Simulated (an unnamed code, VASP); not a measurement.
**MnO: VASP beside the unnamed code**

One calculation is typed for both programs; each brings its own data sets and cutoff. How far apart do they land? The cell is taken from a series of runs on this material, whose earlier steps may have relaxed or scaled it; both programs get it as it stands.

Program: the unnamed code. Level of theory: plane waves, with VASP 6.6.1 beside it; single point at r2SCAN. Results are calculated unless marked as measured.

### 1. The starting structure

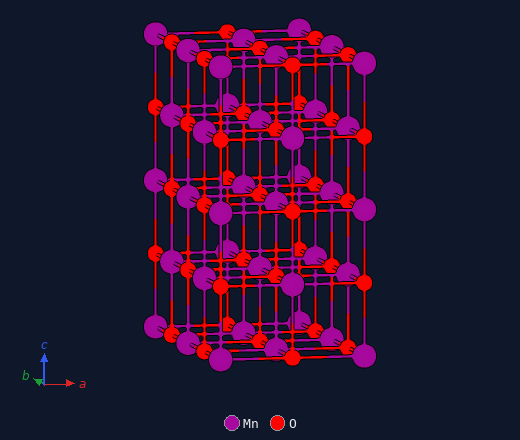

The cell as given, slightly off an axis (manganese purple, oxygen red). 1×2×2 cells are drawn. This picture shows the conventional cell, with its axes. Some periodic images of atoms are drawn too.

### 2. The unnamed code: single point, r2SCAN

The unnamed code runs on its default PAW (the set named soft_2) files.

A single point gives forces, pressure and levels at one fixed geometry, so differences don't come from the geometry; what else differs is listed under the comparison.

Input file input.yaml:

```yaml
crystal:
  lattice:
    - [0.0, 2.2255, 2.2255]
    - [2.2255, 0.0, 2.2255]
    - [2.2255, 2.2255, 0.0]
  atoms:
    - { symbol: Mn, position: [0.0, 0.0, 0.0], spin: 4.0 }
    - { symbol: O, position: [0.5, 0.5, 0.5] }
hamiltonian:
  xc: r2scan
  pseudopotentials: { kind: paw }
magnetization:
  spin_polarized: true
kpoints:
  mp_grid: { grid: [9, 9, 9] }
scf:
  occupations: { method: fermi_dirac, width: 0.05 }
  n_extra_bands: 4
output:
  forces: true
  stress: true
  eigenvalues: true
```

The run is started by

```bash
$ dft run input.yaml --threads 4 --pin off --max-ram 9216MiB --backend cpu --events-out ev --progress --plain --runs-dir out
```

Numbers of over 12 decimals in the logs are rounded to 6 here.

The log of the run:

```text
Warning: the band count 15 (scf.n_extra_bands) hosts the net moment |M| = 4.0000 μB (N_el = 21) but caps the reachable moment at 2·n_bands − N_el = 9.0000 μB, below the 17 bands that the automatic rule leaves for it — a moment growing past the seed, or the majority channel's smearing tail, pins there with fewer empty majority states than that count leaves; raise or omit scf.n_extra_bands unless the cap is intended
scf.n_extra_bands = 4 over 11 filled bands (N_el = 21.0): the run solves 15 bands
Engine: dft, aarch64-unknown-linux-gnu
Pseudopotentials: kind: paw
Pseudopotential: Mn, paw, valence charge 15, recommended cutoff 500 eV (meta_gga), Mn.paw
Pseudopotential: O, paw, valence charge 6, recommended cutoff 500 eV (meta_gga), O.paw
Functional definition: r2SCAN
  parameter k0 = 0.174
  parameter k1 = 0.065
  parameter a1 = 4.9479
  exchange = r2scan_x(k0 = k0, k1 = k1, a1 = a1)
  correlation = r2scan_c
Crystal: 2 atoms, lattice volume = 22.045 Å³
Basis set: ecut = 500 eV, 537 PW (Γ), exchange–correlation on 96×96×96 points (64 copies of the dense FFT grid, shifted against one another)
Bands: 15, of which v1, the nominal top of the filled ones, is band 11 counted from 1 (10 counted from 0)
Symmetry: 48 space group operations
Space group: Fm-3m (ITA 225), of the structure as read, at distance tolerance 2.8e-5 Å
Magnetic group: BNS 225.116 (UNI 1618), of the structure as read, at distance tolerance 2.8e-5 Å
k-points: 35 of 729
Non-local potential: Mn, projectors of the file, l = 0: 3, l = 1: 2, l = 2: 3, l = 3: 1
Non-local potential: O, projectors of the file, l = 0: 2, l = 1: 2, l = 2: 1
PAW form: soft (Blöchl's): semilocal exchange-correlation on the pseudo side does not see the compensation charge
PAW frozen core: Mn, regenerated for the run's functional (the file was generated under x = pbe(κ = 0.804, μ = 0.219515), c = pbe(β = 0.066725))
PAW frozen core: O, regenerated for the run's functional (the file was generated under x = pbe(κ = 0.804, μ = 0.219515), c = pbe(β = 0.066725))
PAW one-centre angular grid: Mn, 590 points (default); XC on 160 Gauss nodes
PAW one-centre angular grid: O, 302 points (default); XC on 160 Gauss nodes
Initial density: superposition of atomic densities (chi_scale 0.1, normalization cell, long waves kept (reshape's long-wave potential 0.00 eV rms))
Starting moments: Σ|m| = 4 μB on 1 of 2 sites
Initial wavefunctions: pseudopotential atomic-orbital guess
Functional: x = r2scan, c = r2scan; τ floored in thin density (d = 2e-4 eV/Å³)
SCF iter   1: F=—  HF=-4473.426335 eV  |F-HF|=—  |Δ(HF+E_count)|=         —  Δρ=1.52e-1 (↑1.52e-1 ↓5.79e-2)  dr2=5.12e0  dr2_τ=1.94e-2  dr2_m=1.21e0  M=4.695 μB ∫|m|=4.695 μB  β_m=1.00  ethr=3.10e-3  ⟨swp⟩=3.4  Hψ=4401  notcnv=0
Mixer restart at iter 1: flushing history
preconditioner: auto → none  [metal: Δε(μ)=0.111 eV  Ē_g=10.736 eV  σ=0.050 eV  W_gap=0.42  n_scr=8 (ndim 8)  ℏωp=28.5 eV  f_vac=0.000  D(μ)=0.63/eV (n_scr^D=0)  sad-step TF]
SCF iter   2: F=—  HF=-4472.912333 eV  |F-HF|=—  |Δ(HF+E_count)|=   5.14e-1  Δρ=4.48e-2 (↑4.48e-2 ↓4.15e-2)  dr2=1.38e0  dr2_τ=2.61e-2  dr2_m=1.48e-2  M=4.848 μB ∫|m|=4.848 μB  β_m=1.00  ethr=3.10e-3  ⟨swp⟩=2.5  Hψ=2618  notcnv=0  defer=36  κ⁻¹=1.0e0(r=1)
SCF iter   3: F=—  HF=-4473.269442 eV  |F-HF|=—  |Δ(HF+E_count)|=   3.57e-1  Δρ=1.55e-2 (↑1.30e-2 ↓1.55e-2)  dr2=1.45e-1  dr2_τ=3.02e-3  dr2_m=3.37e-3  M=4.950 μB ∫|m|=4.950 μB  β_m=1.00  ethr=3.10e-3  ⟨swp⟩=2.6  Hψ=2183  notcnv=0  defer=37  κ⁻¹=9.2e-2(r=2)
SCF iter   4: F=—  HF=-4473.427668 eV  |F-HF|=—  |Δ(HF+E_count)|=         —  Δρ=9.60e-3 (↑8.69e-3 ↓9.60e-3)  dr2=5.08e-2  dr2_τ=1.91e-3  dr2_m=3.86e-4  M=4.984 μB ∫|m|=4.984 μB  β_m=1.00  ethr=6.90e-4  ⟨swp⟩=2.4  Hψ=2404  notcnv=0  defer=37
Mixer restart at iter 4: flushing history
SCF iter   5: F=—  HF=-4473.468651 eV  |F-HF|=—  |Δ(HF+E_count)|=   4.10e-2  Δρ=5.05e-3 (↑4.95e-3 ↓5.05e-3)  dr2=1.05e-2  dr2_τ=4.10e-4  dr2_m=3.13e-5  M=4.989 μB ∫|m|=4.989 μB  β_m=1.00  ethr=2.42e-4  ⟨swp⟩=2.7  Hψ=1792  notcnv=0  defer=37  κ⁻¹=1.0e0(r=1)
SCF iter   6: F=—  HF=-4473.528176 eV  |F-HF|=—  |Δ(HF+E_count)|=   5.95e-2  Δρ=4.08e-3 (↑3.54e-3 ↓4.08e-3)  dr2=7.10e-3  dr2_τ=1.43e-4  dr2_m=1.41e-4  M=4.993 μB ∫|m|=4.993 μB  β_m=1.00  ethr=5.02e-5  ⟨swp⟩=2.3  Hψ=1917  notcnv=0  defer=37  κ⁻¹=2.5e-2(r=2)
SCF iter   7: F=—  HF=-4473.594703 eV  |F-HF|=—  |Δ(HF+E_count)|=   6.65e-2  Δρ=1.77e-3 (↑1.62e-3 ↓1.77e-3)  dr2=1.90e-3  dr2_τ=2.53e-5  dr2_m=2.61e-5  M=4.997 μB ∫|m|=4.997 μB  β_m=1.00  ethr=3.38e-5  ⟨swp⟩=2.0  Hψ=1923  notcnv=0  defer=37  κ⁻¹=1.0e-2(r=3)
SCF iter   8: F=—  HF=-4473.613524 eV  |F-HF|=—  |Δ(HF+E_count)|=   1.88e-2  Δρ=8.48e-4 (↑8.48e-4 ↓7.84e-4)  dr2=3.18e-4  dr2_τ=8.02e-6  dr2_m=2.93e-6  M=4.998 μB ∫|m|=4.998 μB  β_m=1.00  ethr=9.06e-6  ⟨swp⟩=2.0  Hψ=2238  notcnv=0  defer=37  κ⁻¹=1.5e-3(r=4)
SCF iter   9: F=—  HF=-4473.614302 eV  |F-HF|=—  |Δ(HF+E_count)|=   7.79e-4  Δρ=4.07e-4 (↑2.52e-4 ↓4.07e-4)  dr2=4.98e-5  dr2_τ=1.43e-6  dr2_m=4.96e-6  M=4.999 μB ∫|m|=4.999 μB  β_m=1.00  ethr=1.52e-6  ⟨swp⟩=2.0  Hψ=1934  notcnv=0  defer=37  κ⁻¹=3.1e-4(r=5)
SCF iter  10: F=—  HF=-4473.614507 eV  |F-HF|=—  |Δ(HF+E_count)|=   2.05e-4  Δρ=8.44e-5 (↑8.24e-5 ↓8.44e-5)  dr2=3.14e-6  dr2_τ=1.12e-7  dr2_m=6.21e-8  M=4.999 μB ∫|m|=4.999 μB  β_m=1.00  ethr=2.37e-7  ⟨swp⟩=2.1  Hψ=1739  notcnv=0  defer=37  κ⁻¹=1.3e-4(r=6)
SCF iter  11: F=—  HF=-4473.614510 eV  |F-HF|=—  |Δ(HF+E_count)|=   3.25e-6  Δρ=3.01e-5 (↑3.01e-5 ↓2.67e-5)  dr2=3.47e-7  dr2_τ=1.43e-8  dr2_m=1.26e-8  M=4.999 μB ∫|m|=4.999 μB  β_m=1.00  ethr=1.50e-8  ⟨swp⟩=2.4  Hψ=1604  notcnv=0  defer=37  κ⁻¹=3.3e-6(r=7)
SCF iter  12: F=—  HF=-4473.614512 eV  |F-HF|=—  |Δ(HF+E_count)|=   1.46e-6  Δρ=1.84e-5 (↑1.84e-5 ↓1.50e-5)  dr2=6.55e-8  dr2_τ=5.25e-9  dr2_m=3.27e-9  M=4.999 μB ∫|m|=4.999 μB  β_m=1.00  ethr=1.65e-9  ⟨swp⟩=2.1  Hψ=1441  notcnv=0  defer=37  κ⁻¹=1.8e-7(r=8)
SCF iter  13: F=—  HF=-4473.614513 eV  |F-HF|=—  |Δ(HF+E_count)|=   1.27e-6  Δρ=3.08e-6 (↑3.08e-6 ↓1.82e-6)  dr2=1.53e-9  dr2_τ=1.62e-10  dr2_m=5.13e-10  M=4.999 μB ∫|m|=4.999 μB  β_m=1.00  ethr=3.12e-10  ⟨swp⟩=2.0  Hψ=1787  notcnv=0  defer=37  κ⁻¹=6.5e-7(r=8)
SCF iter  14: F=-4473.614513 eV  HF=-4473.614513 eV  |F-HF|=1.31e-9  |Δ(HF+E_count)|=   7.33e-9  Δρ=2.19e-6 (↑7.97e-7 ↓2.19e-6)  dr2=1.48e-9  dr2_τ=4.10e-11  dr2_m=1.69e-10  M=4.999 μB ∫|m|=4.999 μB  ethr=7.28e-12  ⟨swp⟩=3.3  Hψ=3786  notcnv=0
SCF 1 converged in 14 iterations: F = -4473.614513 eV  dr2 = 1.48e-9
  greatest PAW one-centre occupation: 1.006 electrons in one spin orbital (limit 2), on the Mn atom at site 0 (counted from 0), in its partial waves of l = 1
this state was not tested for a lower state beside it, because the mixer in use, unlike msr1, does not test its closes by its own steps (another_mixer; see scf.mixing.algorithm and scf.lower_state_search)
SCF converged after 14 iterations
Magnetization: 4.9988 μB (12.9994 up, 8.0006 down)
Absolute magnetization: 4.9988 μB (∫|ρ↑−ρ↓|, with the PAW one-centre terms)
Spin contamination: 0.0046 ħ² per cell (⟨S²⟩ above its minimum at these occupations)
Per-site moments (μB) at R_I (Å): [(4.266698, 0.91801875), (0.258041, 0.91801875)]
Free energy (F): -4473.614513 eV
Harris-Foulkes:  -4473.614513 eV  (|F-HF|=1.31e-9)
Internal energy: -4473.613899 eV  (E = F + TS)
E sigma→0 (E₀):  -4473.614206 eV
Entropy (-TS):   -0.000614 eV (-0.307 meV/atom)
Fermi energy:    13.202158 eV
--- Per-component energies (eV) ---
  E_band       = -270.594266
  E_kinetic    = 475.387686
  E_local      = -2242.423950  (includes V_loc(G=0)·N_el)
  E_nonlocal   = 305.950879
  E_hartree    = 901.448189
  E_xc         = -180.343104
  E_vxc        = -262.799433  (∫ρ·V_xc dr)
  E_paw        = -1480.360798  (= ΣΔE_a)
  E_vpaw       = -367.125964  (= ΣTr[D̂ρ^β])
  E_aug_tail   = 0.001010  (compensation charges beyond the density's cutoff)
  E_vtau       = 17.518543  (kinetic-family band-sum trace: ∫τ·v_τ [+ j·A + Jᵃ·Aᵃ] dr)
  E_ewald      = -2252.958827
  E_core_change = -0.314984  (= ΣΔE_core)
  E_smearing   = -0.000614  (= −TS)
  E_closure    = -0.000000  (closes the sum)
  Σ components = -4473.614513   (vs F -4473.614513, Δ=0.00e0)
--- Forces (eV/Å), atoms counted from 1 ---
  atom   1  Mn    -0.00000000     0.00000000    -0.00000000
  atom   2  O      0.00000000    -0.00000000     0.00000000
  max |Σ_I F_I| component: 1.55e-29 eV/Å
--- Stress (GPa, compression-positive) ---
       -0.079523       0.000000       0.000000
        0.000000      -0.079523       0.000000
       -0.000000       0.000000      -0.079523
  P = ⅓ Tr σ = -0.0795 GPa (-0.795 kbar)
--- Band table (eV; the first three rows and the last of 70) ---
  k-point 0 ↑: bands = [... 7 lower, 9.2875, 9.5481, 9.5481, 9.5481, 10.0499, 10.0499, 12.9823, 27.8278]
  k-point 1 ↑: bands = [... 7 lower, 8.5572, 9.6819, 9.6819, 9.8985, 10.7923, 10.7923, 13.8021, 26.4104]
  k-point 2 ↑: bands = [... 7 lower, 7.7314, 9.9124, 9.9124, 10.1957, 11.7709, 11.7709, 15.3094, 24.1464]
  k-point 34 ↓: bands = [... 7 lower, 8.1031, 15.2584, 15.8579, 16.5905, 16.8215, 17.3752, 22.9016, 23.7096]
```

Elapsed: 2.1 s, on 4 threads of Arm Neoverse V1, shared host; peak memory 0.37 GiB.

The run ends at a pressure of -0.08 GPa.

### 3. VASP: single point, r2SCAN

The same cell, functional, mesh and smearing now go to VASP, with its own data sets and cutoff.

Lines of VASP's logs that name or quote its potential files are left out.

Input file INCAR:

```
SYSTEM = MnO
PREC = Accurate
ENCUT = 670
EDIFF = 1E-06
NELM = 100
ISMEAR = -1
SIGMA = 0.05
LREAL = .FALSE.
ALGO = Normal
METAGGA = R2SCAN
LASPH = .TRUE.
NBANDS = 17
ISPIN = 2
MAGMOM = 4.27 0.26
LMAXMIX = 4
LORBIT = 11
LWAVE = .FALSE.
LCHARG = .FALSE.
KPAR = 2
ISIF = 2
```

Input file POSCAR:

```
MnO
1.0
    0.0000000000      2.2255000000      2.2255000000
    2.2255000000      0.0000000000      2.2255000000
    2.2255000000      2.2255000000      0.0000000000
Mn O
1 1
Direct
    0.0000000000      0.0000000000      0.0000000000
    0.5000000000      0.5000000000      0.5000000000
```

Input file KPOINTS:

```
Automatic mesh
0
Gamma
9 9 9
0 0 0
```

Potentials, in the order of the species: Mn_sv_GW and O_GW (PBE family, release 64).

The run is started by

```bash
$ mpirun -np 2 vasp_std
```

The log of the run:

```text
[banner, memory and clock lines left out]
running    2 mpi-ranks, on    1 nodes
 distrk:  each k-point on    1 cores,    2 groups
 distr:  one band on    1 cores,    1 groups

 POSCAR found type information on POSCAR MnO
 POSCAR found :  2 types and       2 ions
|                                                                             |
|               ----> ADVICE to this user running VASP <----                  |
|                                                                             |
|     You enforced a specific xc type in the INCAR file but a different       |
|     [... a line on the potential file left out ...]
|     I HOPE YOU KNOW WHAT YOU ARE DOING!                                     |
|                                                                             |

 LDA part: xc-table for (None), standard interpolation
 POSCAR, INCAR and KPOINTS ok, starting setup
 FFT: planning ... GRIDC
 FFT: planning ... GRID_SOFT
 FFT: planning ... GRID
 WAVECAR not read
 entering main loop
       N       E                     dE             d eps       ncg     rms          rms(c)
DAV:   1     0.223092533246E+03    0.22309E+03   -0.14263E+04  3194   0.271E+03
DAV:   2    -0.231209895577E+02   -0.24621E+03   -0.23420E+03  3504   0.794E+02
DAV:   3    -0.367238611914E+02   -0.13603E+02   -0.13039E+02  3581   0.251E+02
DAV:   4    -0.370388796651E+02   -0.31502E+00   -0.31127E+00  3865   0.384E+01
DAV:   5    -0.370446987013E+02   -0.58190E-02   -0.58140E-02  3663   0.341E+00    0.142E+01
DAV:   6    -0.259814179532E+02    0.11063E+02   -0.41369E+01  3923   0.201E+02    0.113E+01
DAV:   7    -0.261277533661E+02   -0.14634E+00   -0.24122E+00  3921   0.763E+01    0.308E+00
DAV:   8    -0.261335069182E+02   -0.57536E-02   -0.73110E-01  3302   0.341E+01    0.113E+00
DAV:   9    -0.261470177604E+02   -0.13511E-01   -0.48603E-02  3469   0.411E+00    0.635E-01
DAV:  10    -0.261496415224E+02   -0.26238E-02   -0.20712E-02  3798   0.365E+00    0.392E-01
DAV:  11    -0.261565274074E+02   -0.68859E-02   -0.30919E-03  3468   0.956E-01    0.805E-02
DAV:  12    -0.261565722591E+02   -0.44852E-04   -0.14859E-04  3517   0.227E-01    0.438E-02
DAV:  13    -0.261563158500E+02    0.25641E-03   -0.82424E-05  3429   0.348E-01    0.107E-02
DAV:  14    -0.261563833789E+02   -0.67529E-04   -0.75833E-06  3263   0.432E-02    0.321E-03
DAV:  15    -0.261563672210E+02    0.16158E-04   -0.40673E-07  2027   0.294E-02    0.131E-03
DAV:  16    -0.261563791129E+02   -0.11892E-04   -0.18463E-07  1432   0.216E-02    0.636E-04
DAV:  17    -0.261563771482E+02    0.19646E-05   -0.72939E-08  1437   0.989E-03    0.295E-04
DAV:  18    -0.261563773925E+02   -0.24428E-06   -0.72207E-08  1416   0.692E-03
   1 F= -.26156377E+02 E0= -.26156075E+02  d E =-.604782E-03  mag=     4.9989
```

Hardware: 2 MPI ranks of Intel Xeon 6975P-C (Granite Rapids), shared host.

From OUTCAR (step 3):

```text
ion  position               nearest neighbor table
   1  0.000  0.000  0.000-   2 2.23   2 2.23   2 2.23   2 2.23   2 2.23   2 2.23
   2  0.500  0.500  0.500-   1 2.23   1 2.23   1 2.23   1 2.23   1 2.23   1 2.23

  LATTYP: Found a face centered cubic cell.
 ALAT       =     4.4510000000

 Subroutine GETGRP returns: Found 48 space group operations
 (whereof 48 operations were pure point group operations)

The static configuration has the point symmetry O_h .

 Found     35 irreducible k-points:

   k-points           NKPTS =     35   k-points in BZ     NKDIM =     35   number of bands    NBANDS=     17

   dimension x,y,z NGX =    28 NGY =   28 NGZ =   28
   dimension x,y,z NGXF=    56 NGYF=   56 NGZF=   56

   ENCUT  =  670.0 eV  49.24 Ry    7.02 a.u.   6.64  6.64  6.64*2*pi/ulx,y,z

   NELECT =      21.0000    total number of electrons

 k-points in reciprocal lattice and weights: Automatic mesh
   0.00000000  0.00000000  0.00000000       0.001
   0.11111111  0.00000000  0.00000000       0.011
   0.22222222  0.00000000  0.00000000       0.011
   0.33333333  0.00000000  0.00000000       0.011
   0.44444444  0.00000000  0.00000000       0.011
   0.11111111  0.11111111  0.00000000       0.008
   0.22222222  0.11111111  0.00000000       0.033
   0.33333333  0.11111111  0.00000000       0.033
   0.44444444  0.11111111  0.00000000       0.033
[...]
-0.33333333  0.44444444  0.11111111       0.033
  -0.33333333  0.44444444  0.22222222       0.033

 average (electrostatic) potential at core
       1 -91.6442       2 -72.2539

 E-fermi :   7.4675

 spin component 1
 k-point     1 :       0.0000    0.0000    0.0000
  band No.  band energies     occupation
    ...
     10       3.8195      1.00000
     11       3.8195      1.00000
     12       4.3180      1.00000
     13       4.3180      1.00000
     14       7.2593      0.98469
     15      22.1078      0.00000
     16      24.2926      0.00000
     17      24.2926      0.00000

 k-point     2 :       0.1111    0.0000    0.0000
  band No.  band energies     occupation
    ...
      9       3.9529      1.00000
     10       3.9529      1.00000
     11       4.1682      1.00000
     12       5.0576      1.00000
     13       5.0576      1.00000
     14       8.0768      0.00001
     15      20.6810      0.00000
     16      23.8759      0.00000
     17      23.8789      0.00000

 k-point     3 :       0.2222    0.0000    0.0000
  band No.  band energies     occupation
    ...
      9       4.1834      1.00000
     10       4.1834      1.00000
     11       4.4657      1.00000
     12       6.0352      1.00000
     13       6.0353      1.00000
     14       9.5818      0.00000
     15      18.4157      0.00000
     16      22.4699      0.00000
     17      22.4699      0.00000

 k-point     4 :       0.3333    0.0000    0.0000
  band No.  band energies     occupation
    ...
      9       4.4541      1.00000
     10       4.4541      1.00000
     11       4.8264      1.00000
     12       6.8332      1.00000
     13       6.8332      1.00000
     14      10.8367      0.00000
     15      16.6174      0.00000
     16      20.9635      0.00000
     17      20.9635      0.00000

 k-point     5 :       0.4444    0.0000    0.0000
  band No.  band energies     occupation
    ...
      9       4.6381      1.00000
     10       4.6381      1.00000
     11       5.1255      1.00000
     12       7.2894      0.97242
     13       7.2894      0.97241
     14      11.3668      0.00000
     15      15.8051      0.00000
     16      20.0675      0.00000
     17      20.0676      0.00000

 k-point     6 :       0.1111    0.1111    0.0000
  band No.  band energies     occupation
    ...
      9       3.7070      1.00000
     10       4.3636      1.00000
     11       4.4149      1.00000
     12       4.4149      1.00000
     13       5.1558      1.00000
     14       8.4405      0.00000
     15      20.7917      0.00000
     16      23.2321      0.00000
     17      23.2332      0.00000

  Total       -0.1157517     -0.1157517     -0.1157517      0.0000000     -0.0000000     -0.0000000
  in kB       -8.4125045     -8.4125045     -8.4125045      0.0000000     -0.0000000     -0.0000000
  external PRESSURE =      -8.4125045 kB  Pullay stress =       0.0000000 kB

  energy-cutoff  :      670.00
  volume of cell :       22.05
      direct lattice vectors                 reciprocal lattice vectors
     0.000000000  2.225500000  2.225500000    -0.224668614  0.224668614  0.224668614
     2.225500000  0.000000000  2.225500000     0.224668614 -0.224668614  0.224668614
     2.225500000  2.225500000  0.000000000     0.224668614  0.224668614 -0.224668614

 POSITION                                       TOTAL-FORCE (eV/Angst)
 -----------------------------------------------------------------------------------
      0.00000      0.00000      0.00000        -0.000000      0.000000     -0.000000
      2.22550      2.22550      2.22550         0.000000     -0.000000      0.000000
 -----------------------------------------------------------------------------------
    total drift:                                0.000000      0.000000      0.000000

  FREE ENERGIE OF THE ION-ELECTRON SYSTEM (eV)
  ---------------------------------------------------
  free  energy   TOTEN  =       -26.1563773925 eV

  energy  without entropy=      -26.1557726110  energy(sigma->0) =      -26.15607500

 total charge
# of ion       s       p       d       f       tot
--------------------------------------------------
    1        2.083   6.078   4.717   0.011  12.889
    2        1.531   3.426   0.000   0.000   4.958
--------------------------------------------------
tot          3.614   9.504   4.717   0.011  17.846

 magnetization (x)
# of ion       s       p       d       f       tot
--------------------------------------------------
    1        0.022   0.018   4.369   0.001   4.411
    2        0.036   0.205   0.000   0.000   0.241
--------------------------------------------------
tot          0.059   0.223   4.369   0.001   4.653

[... 6 further parts left out ...]
```

The run ends at a pressure of -0.84 GPa.

### 4. Comparison

Known differences besides the PAW data sets themselves: VASP starts from the moments at which the unnamed code ended; VASP keeps PBE cores, the unnamed code makes them for the functional; the cutoff is 500 eV in the unnamed code and 670 eV in VASP; site moments are counted in spheres of each program's own size. Total energies have different zeros and are not compared.

The two programs side by side:

| quantity | unnamed code | VASP | difference |
| --- | --- | --- | --- |
| pressure (GPa) | -0.08 | -0.84 | +0.76 |
| total moment (μB) | 5.00 | 5.00 | 0.00 |
| moment on Mn1 (μB) | 4.27 | 4.41 | -0.14 |
| moment on O2 (μB) | 0.26 | 0.24 | +0.02 |

The unnamed code's pressure holds a Pulay correction of 0.17 GPa; VASP's holds none.

### 5. What moves the difference

How far does this hang on the set-up? Further runs change one program's set-up at a time, as the table lists.

| run | difference in moment on Mn1 (μB) |
| --- | --- |
| as above | -0.14 |
| VASP with the data sets Mn_pv and O_h and a cutoff of 1230 eV | -0.28 |

### 6. Results

| Property | Result |
| --- | --- |
| difference in moment on Mn1 (single point, r2SCAN) | -0.14 μB |
| difference in pressure (single point, r2SCAN) | 0.76 GPa |

The difference in pressure is 0.76 GPa (single point, r2SCAN), within the 1 GPa picked in this series as the mark of a large difference. For single point, r2SCAN: no further run halves the difference in moment on Mn1. Differences of this kind measure data sets and numerical settings, not the functional's error against experiment.

[Lines on the potential files, build, host, timing and source positions are cut from VASP's logs without a mark.]

[Logs are printed without paths, hosts, clocks, repeated set-up lines and the standing remarks that a program may print on its own settings, such as how far it seeks lower states.]

[Hosts, paths, dates, database ids (printed as entryN), source tags and the programs' standing remarks are cut or masked in the printed files.]
